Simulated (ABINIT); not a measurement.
**CsBr (Pm-3m): a self-consistent loop beyond G0W0, cycle by cycle**

Aim: iterate the self-energy on CsBr (Pm-3m) and follow the gap from cycle to cycle.

Main program and level: ABINIT 10.8.3; PBE and many-body steps on it, plane waves.

The database entry behind the starting cell differs from later determinations by our own check (0.1 to 0.3 % short, probably kX units), so it need not match the best structure at ambient conditions.

### Step 1. Set-up

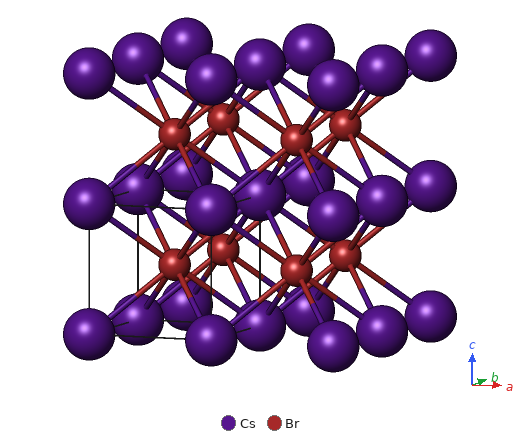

Start, viewed slightly off an axis; caesium purple, bromine red. 2×2×2 cells are drawn. Some periodic images of atoms are drawn too.

Coordinates:

```cif
data_structure
_symmetry_space_group_name_H-M 'Pm-3m'
_symmetry_Int_Tables_number 221
_cell_length_a 4.2860
_cell_length_b 4.2860
_cell_length_c 4.2860
_cell_angle_alpha 90.000
_cell_angle_beta 90.000
_cell_angle_gamma 90.000
_cell_volume 78.73
loop_
_atom_site_label
_atom_site_type_symbol
_atom_site_symmetry_multiplicity
_atom_site_Wyckoff_symbol
_atom_site_fract_x
_atom_site_fract_y
_atom_site_fract_z
_atom_site_occupancy
Cs1 Cs 1 a 0.00000 0.00000 0.00000 1
Br1 Br 1 b 0.50000 0.50000 0.50000 1
```

The cell and positions come from the Crystallography Open Database and are kept as given unless a step says otherwise. Spin-orbit coupling is left out unless a step names it.

### Step 2. Empty states on the mesh, 2×2×2 mesh, 68 bands

This step: ABINIT 10.8.3; DFT, PBE, plane waves, norm-conserving pseudopotentials.

The sums over transitions need many empty states on a uniform mesh; this step solves for them.

Input file run.abi:

```
acell 3*1.0 Angstrom
rprim 
  4.286000000000 0.000000000000 0.000000000000
  0.000000000000 4.286000000000 0.000000000000
  0.000000000000 0.000000000000 4.286000000000
ntypat 2
znucl 55 35
natom 2
typat 1 2
xred 
  0.000000000000 0.000000000000 0.000000000000
  0.500000000000 0.500000000000 0.500000000000
pp_dirpath "pseudos"
pseudos "Cs.upf, Br.upf"
ecut 19
ngkpt 2 2 2
nshiftk 1
shiftk 0 0 0
kptopt 1
chksymbreak 0
irdden 1
istwfk *1
nband 68
prtvol 0
optdriver 6
gwr_task "HDIAGO"
paral_kgb 0
occopt 1
indata_prefix "in"
outdata_prefix "out"
tmpdata_prefix "tmp"
```

Started as:

```bash
OMP_NUM_THREADS=1 mpirun -n 4 abinit run.abi > log
```

Log:

```text
.Version 10.8.3 of ABINIT. v10.8.2 released Aug 2026.

 Symmetries : space group Pm -3 m (#221); Bravais cP (primitive cubic)
[... echo of the input left out ...]
== DATASET  1 ==================================================================
-   mpi_nproc: 4, omp_nthreads: 1 (-1 if OMP is not activated)

--- !DatasetInfo
iteration_state: {dtset: 1, }
dimensions: {natom: 2, nkpt: 4, mband: 68, nsppol: 1, nspinor: 1, nspden: 1, mpw: 2176, }
cutoff_energies: {ecut:  19.0, pawecutdg:  -1.0, }
[...]
Direct band gap semiconductor
 Fundamental gap:     4.527 (eV)
   VBM:     1.366 (eV) at k: [ 0.0000E+00,  0.0000E+00,  0.0000E+00]
   CBM:     5.892 (eV) at k: [ 0.0000E+00,  0.0000E+00,  0.0000E+00]
 Direct gap:         4.527 (eV) at k: [ 0.0000E+00,  0.0000E+00,  0.0000E+00]

== END DATASET(S) ==============================================================
================================================================================

 -outvars: echo values of variables after computation  --------
           etotal      0.0000000000E+00
            nband          68
             nkpt           4
          spgroup         221
 [... the other variables as echoed above ...]

 Calculation completed.
```

It took 16 s on 4 MPI ranks of Arm Neoverse N1, shared host; peak memory 1.2 GiB.

Numbers from this step:

```yaml
gap: 4.527 eV
k_of_the_valence_top: 0, 0, 0
k_of_the_conduction_bottom: 0, 0, 0
least_direct_gap: 4.527 eV
k_points_computed: 4
lowest_point_of_the_top_converged_band_above_the_valence_top: 37.75 eV
```

On this mesh the gap is 4.527 eV.

The density comes from a self-consistent run that is not shown.

### Step 3. Screening, 2×2×2 mesh, 60 bands, screening to 106.1 eV

The RPA dielectric matrix is built and inverted for each q.

This step: RPA screening on PBE, plane waves, norm-conserving pseudopotentials.

run.abi: that of step 2 with these lines changed.

```diff
@@ -20,10 +20,11 @@
 chksymbreak 0
-irdden 1
 istwfk *1
-nband 68
-prtvol 0
-optdriver 6
-gwr_task "HDIAGO"
-paral_kgb 0
 occopt 1
+irdwfk 1
+optdriver 3
+nband 60
+ecuteps 3.9
+inclvkb 2
+awtr 1
+symchi 1
 indata_prefix "in"
```

Log:

```text
.Version 10.8.3 of ABINIT. v10.8.2 released Aug 2026.

 Symmetries : space group Pm -3 m (#221); Bravais cP (primitive cubic)
[... echo of the input left out ...]
== DATASET  1 ==================================================================
-   mpi_nproc: 4, omp_nthreads: 1 (-1 if OMP is not activated)

--- !DatasetInfo
iteration_state: {dtset: 1, }
dimensions: {natom: 2, nkpt: 4, mband: 60, nsppol: 1, nspinor: 1, nspden: 1, mpw: 2176, }
cutoff_energies: {ecut:  19.0, pawecutdg:  -1.0, }
electrons: {nelect:   1.60000000E+01, charge:   0.00000000E+00, occopt:   1.00000000E+00, tsmear:   1.00000000E-02, }

 SCREENING: Calculation of the susceptibility and dielectric matrices

 Based on a program developped by R.W. Godby, V. Olevano, G. Onida, and L. Reining.
 Incorporated in ABINIT by V. Olevano, G.-M. Rignanese, and M. Torrent.
.Using double precision arithmetic ; gwpc =  8

[... cell and pseudopotentials left out ...]
--------------------------------------------------------------------------------

 ==== K-mesh for the wavefunctions ====
 Number of points in the irreducible wedge :     4
[... list of points left out ...]
 Together with 48 symmetry operations and time-reversal symmetry
 yields     8 points in the full Brillouin Zone.

 ==== Q-mesh for the screening function ====
 Number of points in the irreducible wedge :     4
[... list of points left out ...]
 Together with 48 symmetry operations and time-reversal symmetry
 yields     8 points in the full Brillouin Zone.

 setmesh: FFT mesh size selected  =    24x   24x   24
          total number of points  =        13824

 vcoul_init : cutoff-mode = AUXILIARY_FUNCTION
 q-points for optical limit:   1
     1)      0.000010    0.000020    0.000030

- screening: taking advantage of time-reversal symmetry
- Maximum band index for partially occupied states nbvw = 8
- Remaining bands to be divided among processors   nbcw = 52
- Number of bands treated by each node ~13

 Number of electrons calculated from density =   16.0000; Expected =   16.0000
 average of density, n =  0.030114
 r_s =    1.9940
 omega_plasma =   16.7394 [eV]

 calculating chi0 at frequencies [eV] :
  1    0.000000E+00    0.000000E+00
  2    0.000000E+00    1.673937E+01

--------------------------------------------------------------------------------
  q-point number  1        q = ( 0.000000, 0.000000, 0.000000) [r.l.u.]
--------------------------------------------------------------------------------
[... chi0 elements left out ...]
 For q-point:  0.000010 0.000020 0.000030
  dielectric constant =   3.4688
  dielectric constant without local fields =   4.0697

  Average fulfillment of the sum rule on Im[epsilon] for q-point    1 :     71.08  [%]
[... wings left out ...]
  q-point number  2        q = ( 0.500000, 0.000000, 0.000000) [r.l.u.]
--------------------------------------------------------------------------------
[... chi0 elements left out ...]
  Average fulfillment of the sum rule on Im[epsilon] for q-point    2 :     83.75  [%]

 [... 2 further q-points ...]
```

Run time: 5.2 s. Hardware: 4 MPI ranks; peak memory 0.19 GiB.

This step gave:

```yaml
eps_infinity_with_local_fields_on_this_mesh_along_the_program_s_q_direction: 3.469
the_same_without_local_fields: 4.070
plasma_frequency: 16.74 eV
plane_waves_in_the_screening_matrix: 179
```

Local fields lower ε∞ by 15 %. On a Γ-centred mesh this coarse the value itself is usually too large, while a short band sum pulls it down.

### Step 4. G0W0

The self-energy is evaluated for the states that the input lists, and the levels follow from it, in one-shot runs by the linearised quasiparticle equation.

This step: G0W0 on PBE, plane waves, norm-conserving pseudopotentials.

run.abi: that of step 3 with these lines changed.

```diff
@@ -23,8 +23,15 @@
 irdwfk 1
-optdriver 3
+optdriver 4
 nband 60
+gwcalctyp 0
+ecutsigx 19
+symsigma 1
+nkptgw 1
+kptgw 
+  0.0000000000 0.0000000000 0.0000000000
+bdgw 
+  6 11
 ecuteps 3.9
-inclvkb 2
-awtr 1
-symchi 1
+irdscr 1
+ppmodel 1
 indata_prefix "in"
```

Log:

```text
.Version 10.8.3 of ABINIT. v10.8.2 released Aug 2026.

 Symmetries : space group Pm -3 m (#221); Bravais cP (primitive cubic)
[... echo of the input left out ...]
== DATASET  1 ==================================================================
-   mpi_nproc: 4, omp_nthreads: 1 (-1 if OMP is not activated)

--- !DatasetInfo
iteration_state: {dtset: 1, }
dimensions: {natom: 2, nkpt: 4, mband: 60, nsppol: 1, nspinor: 1, nspden: 1, mpw: 2176, }
cutoff_energies: {ecut:  19.0, pawecutdg:  -1.0, }
electrons: {nelect:   1.60000000E+01, charge:   0.00000000E+00, occopt:   1.00000000E+00, tsmear:   1.00000000E-02, }

 SIGMA: Calculation of the GW corrections

 Based on a program developped by R.W. Godby, V. Olevano, G. Onida, and L. Reining.
 Incorporated in ABINIT by V. Olevano, G.-M. Rignanese, and M. Torrent.
.Using double precision arithmetic ; gwpc =  8

[... cell and pseudopotentials left out ...]
--------------------------------------------------------------------------------

 ==== K-mesh for the wavefunctions ====
 Number of points in the irreducible wedge :     4
[... list of points left out ...]
 Together with 48 symmetry operations and time-reversal symmetry
 yields     8 points in the full Brillouin Zone.

 ==== Q-mesh for screening function ====
 Number of points in the irreducible wedge :     4
[... list of points left out ...]
 Together with 48 symmetry operations and time-reversal symmetry
 yields     8 points in the full Brillouin Zone.

 vcoul_init : cutoff-mode = AUXILIARY_FUNCTION
 q-points for optical limit:   1
     1)      0.000010    0.000020    0.000030
 setmesh: FFT mesh size selected  =    32x   32x   32
          total number of points  =        32768

 Number of electrons calculated from density =   16.0000; Expected =   16.0000
 average of density, n =  0.030114
 r_s =    1.9940
 omega_plasma =   16.7394 [eV]

 === KS Band Gaps ===
  >>>> For spin  1
   Minimum direct gap =   4.5267 [eV], located at k-point      :   0.0000  0.0000  0.0000
   Fundamental gap    =   4.5267 [eV], Top of valence bands at :   0.0000  0.0000  0.0000
                                       Bottom of conduction at :   0.0000  0.0000  0.0000
 SIGMA fundamental parameters:
 PLASMON POLE MODEL  1
 number of plane-waves for SigmaX                 2103
 number of plane-waves for SigmaC and W            179
 number of plane-waves for wavefunctions          2103
 number of bands                                    60
 number of independent spin polarizations            1
 number of spinorial components                      1
 number of k-points in IBZ                           4
 number of q-points in IBZ                           4
 number of symmetry operations                      48
 number of k-points in BZ                            8
 number of q-points in BZ                            8
 number of frequencies for dSigma/dE                 9
 frequency step for dSigma/dE [eV]                0.25
 number of omega for Sigma on real axis              0
 max omega for Sigma on real axis  [eV]           0.00
 zcut for avoiding poles [eV]                     0.10

 EPSILON^-1 parameters (SCR file):
 dimension of the eps^-1 matrix on file            179
 dimension of the eps^-1 matrix used               179
 number of plane-waves for wavefunctions          2103
 number of bands                                    60
 number of q-points in IBZ                           4
 number of frequencies                               2
 number of real frequencies                          1
 number of imag frequencies                          1

 matrix elements of self-energy operator (all in [eV])

 Perturbative Calculation

--- !SelfEnergy_ee
iteration_state: {dtset: 1, }
kpoint     : [   0.000,    0.000,    0.000, ]
spin       : 1
KS_gap     :    4.527
QP_gap     :    6.234
Delta_QP_KS:    1.707
data: !SigmaeeData |
     Band     E0 <VxcDFT>   SigX SigC(E0)      Z dSigC/dE  Sig(E)    E-E0       E
        6   1.366 -12.789 -16.375   2.462   0.817  -0.224 -13.707  -0.918   0.448
        7   1.366 -12.789 -16.375   2.462   0.817  -0.224 -13.707  -0.918   0.448
        8   1.366 -12.789 -16.375   2.462   0.817  -0.224 -13.707  -0.918   0.448
        9   5.892  -7.224  -3.143  -3.154   0.850  -0.176  -6.435   0.789   6.681
       10   6.295  -7.280  -3.266  -3.016   0.844  -0.184  -6.437   0.843   7.138
       11   6.295  -7.280  -3.266  -3.016   0.844  -0.184  -6.437   0.843   7.138

== END DATASET(S) ==============================================================
================================================================================

 -outvars: echo values of variables after computation  --------
           etotal      0.0000000000E+00
            nband          60
             nkpt           4
          spgroup         221
 [... the other variables as echoed above ...]

 Calculation completed.
```

The job ended after 4.6 s (4 MPI ranks; peak memory 0.19 GiB).

Numbers from this step:

* G0W0 gap on the points computed: 6.233 eV
* starting gap on the mesh: 4.527 eV
* k of the valence top: 0, 0, 0
* k of the conduction bottom: 0, 0, 0
* Z at the valence top: 0.817
* Z at the conduction bottom: 0.85
* least direct G0W0 gap on the computed points: 6.233 eV

The gap on the mesh goes from 4.53 eV to 6.23 eV, a correction of +1.71 eV.

### Step 5. evGW0, cycle 1

This step: evGW0 on PBE, plane waves, norm-conserving pseudopotentials.

run.abi: that of step 4 with these lines changed.

```diff
@@ -25,10 +25,16 @@
 nband 60
-gwcalctyp 0
+gwcalctyp 10
 ecutsigx 19
 symsigma 1
-nkptgw 1
+nkptgw 4
 kptgw 
   0.0000000000 0.0000000000 0.0000000000
+  0.5000000000 0.0000000000 0.0000000000
+  0.5000000000 0.5000000000 0.0000000000
+  0.5000000000 0.5000000000 0.5000000000
 bdgw 
-  6 11
+  1 14
+  1 14
+  1 14
+  1 14
 ecuteps 3.9
```

Log:

```text
.Version 10.8.3 of ABINIT. v10.8.2 released Aug 2026.

 Symmetries : space group Pm -3 m (#221); Bravais cP (primitive cubic)
[... echo of the input left out ...]
== DATASET  1 ==================================================================
-   mpi_nproc: 4, omp_nthreads: 1 (-1 if OMP is not activated)

--- !DatasetInfo
iteration_state: {dtset: 1, }
dimensions: {natom: 2, nkpt: 4, mband: 60, nsppol: 1, nspinor: 1, nspden: 1, mpw: 2176, }
cutoff_energies: {ecut:  19.0, pawecutdg:  -1.0, }
electrons: {nelect:   1.60000000E+01, charge:   0.00000000E+00, occopt:   1.00000000E+00, tsmear:   1.00000000E-02, }

 SIGMA: Calculation of the GW corrections

 Based on a program developped by R.W. Godby, V. Olevano, G. Onida, and L. Reining.
 Incorporated in ABINIT by V. Olevano, G.-M. Rignanese, and M. Torrent.
.Using double precision arithmetic ; gwpc =  8

[... cell and pseudopotentials left out ...]
--------------------------------------------------------------------------------

 ==== K-mesh for the wavefunctions ====
 Number of points in the irreducible wedge :     4
[... list of points left out ...]
 Together with 48 symmetry operations and time-reversal symmetry
 yields     8 points in the full Brillouin Zone.

 ==== Q-mesh for screening function ====
 Number of points in the irreducible wedge :     4
[... list of points left out ...]
 Together with 48 symmetry operations and time-reversal symmetry
 yields     8 points in the full Brillouin Zone.

 vcoul_init : cutoff-mode = AUXILIARY_FUNCTION
 q-points for optical limit:   1
     1)      0.000010    0.000020    0.000030
 setmesh: FFT mesh size selected  =    32x   32x   32
          total number of points  =        32768

 Number of electrons calculated from density =   16.0000; Expected =   16.0000
[...]
kpoint     : [   0.500,    0.500,    0.000, ]
spin       : 1
KS_gap     :    5.285
QP_gap     :    7.058
Delta_QP_KS:    1.774
data: !SigmaeeData |
     Band     E_DFT   <VxcDFT>   E(N-1)  <Hhartree>   SigX  SigC[E(N-1)]    Z     dSigC/dE  Sig[E(N)]  DeltaE  E(N)_pert E(N)_diago
[...]
--- !SelfEnergy_ee
iteration_state: {dtset: 1, }
kpoint     : [   0.500,    0.500,    0.500, ]
spin       : 1
KS_gap     :    9.514
QP_gap     :   12.066
Delta_QP_KS:    2.552
data: !SigmaeeData |
     Band     E_DFT   <VxcDFT>   E(N-1)  <Hhartree>   SigX  SigC[E(N-1)]    Z     dSigC/dE  Sig[E(N)]  DeltaE  E(N)_pert E(N)_diago
[...]
13    10.531    -8.008    10.531    18.540    -3.530    -3.305     0.860    -0.162    -6.998     1.010    11.541    11.705
       14    10.531    -8.008    10.531    18.540    -3.530    -3.305     0.860    -0.162    -6.998     1.010    11.541    11.705

 New Fermi energy :        1.297616E-01 Ha ,    3.530992E+00 eV
 New Exchange energy :    -5.252553E+00 Ha ,   -1.429292E+02 eV

 === QP Band Gaps ===
  >>>> For spin  1
   Minimum direct gap =   6.5778 [eV], located at k-point      :   0.0000  0.0000  0.0000
   Fundamental gap    =   6.5778 [eV], Top of valence bands at :   0.0000  0.0000  0.0000
                                       Bottom of conduction at :   0.0000  0.0000  0.0000

 writing QP data on file : out_QPS

 Convergence of QP corrections
 >>>>> For spin  1 <<<<<
.  kptgw no:  1; Maximum DeltaE = (   1.458   0.000) for band index: 14
.  kptgw no:  2; Maximum DeltaE = (   1.506  -0.219) for band index: 13
.  kptgw no:  3; Maximum DeltaE = (  -1.394  -0.001) for band index:  4
.  kptgw no:  4; Maximum DeltaE = (   1.370   0.001) for band index: 11

== END DATASET(S) ==============================================================
================================================================================

 -outvars: echo values of variables after computation  --------
           etotal      0.0000000000E+00
            nband          60
             nkpt           4
          spgroup         221
 [... the other variables as echoed above ...]

 Calculation completed.
```

Wall time 16 s (4 MPI ranks); peak memory 0.42 GiB; 65 s of CPU time.

Numbers from this step:

```
quasiparticle gap on the mesh                         : 6.578 eV
gap of the density functional on the mesh             : 4.527 eV
k of the valence top                                  : 0, 0, 0
k of the conduction bottom                            : 0, 0, 0
Z at the valence top                                  : 0.817
Z at the conduction bottom                            : 0.85
least direct quasiparticle gap on the computed points : 6.578 eV
```

Against G0W0 in ABINIT (2×2×2 mesh, 60 bands, screening to 106.1 eV, Godby-Needs plasmon pole), the gap moves by +0.345 eV. This first cycle still uses the starting levels; it takes the full correction, at all points of the mesh, and its linearised value is 6.233 eV.

### Step 6. evGW0, cycle 2

The corrected levels of the last cycle go back in.

run.abi: that of step 5 with these lines changed.

```diff
@@ -42,2 +42,3 @@
 ppmodel 1
+irdqps 1
 indata_prefix "in"
```

Log:

```text
.Version 10.8.3 of ABINIT. v10.8.2 released Aug 2026.

 Symmetries : space group Pm -3 m (#221); Bravais cP (primitive cubic)
[... echo of the input left out ...]
== DATASET  1 ==================================================================
-   mpi_nproc: 4, omp_nthreads: 1 (-1 if OMP is not activated)

--- !DatasetInfo
iteration_state: {dtset: 1, }
dimensions: {natom: 2, nkpt: 4, mband: 60, nsppol: 1, nspinor: 1, nspden: 1, mpw: 2176, }
cutoff_energies: {ecut:  19.0, pawecutdg:  -1.0, }
[...]
.  kptgw no:  2; Maximum DeltaE = (   0.128  -0.156) for band index:  6
.  kptgw no:  3; Maximum DeltaE = (  -0.191   0.523) for band index:  1
.  kptgw no:  4; Maximum DeltaE = (  -0.602  -0.407) for band index:  2

== END DATASET(S) ==============================================================
================================================================================

 -outvars: echo values of variables after computation  --------
           etotal      0.0000000000E+00
            nband          60
             nkpt           4
          spgroup         221
 [... the other variables as echoed above ...]

 Calculation completed.
```

The job ended after 16 s (4 MPI ranks; peak memory 0.42 GiB).

This step gave:

| Item | Value |
| --- | --- |
| quasiparticle gap on the mesh | 6.495 eV |
| gap of the density functional on the mesh | 4.527 eV |
| k of the valence top | 0, 0, 0 |
| k of the conduction bottom | 0, 0, 0 |
| least direct quasiparticle gap on the computed points | 6.495 eV |

Against the cycle before, the gap moves by −0.083 eV.

(Continued in part 2 of 3.)

[Paths, hosts, dates, memory and timing lines, banners, echoed tables and standing remarks are left out of the program output.]

[Logs are printed without paths, hosts, clocks, repeated set-up lines and the standing remarks that a program may print on its own settings, such as how far it seeks lower states.]

[Runs of the session that timed out or met a known fault of the program may be left out.]

[Hosts, paths, dates, database ids (printed as entryN), source tags and the programs' standing remarks are cut or masked in the printed files.]

[G0W0 gaps are taken among the corrected bands and points alone; a level outside them can change the order at an edge.]

[Where the unnamed code stands beside ABINIT at settings called matched, ABINIT's density can come from a denser mesh and the files from another edition; pairs whose starting gaps differed by over 0.03 eV were left out, so agreement reads better than it is.]
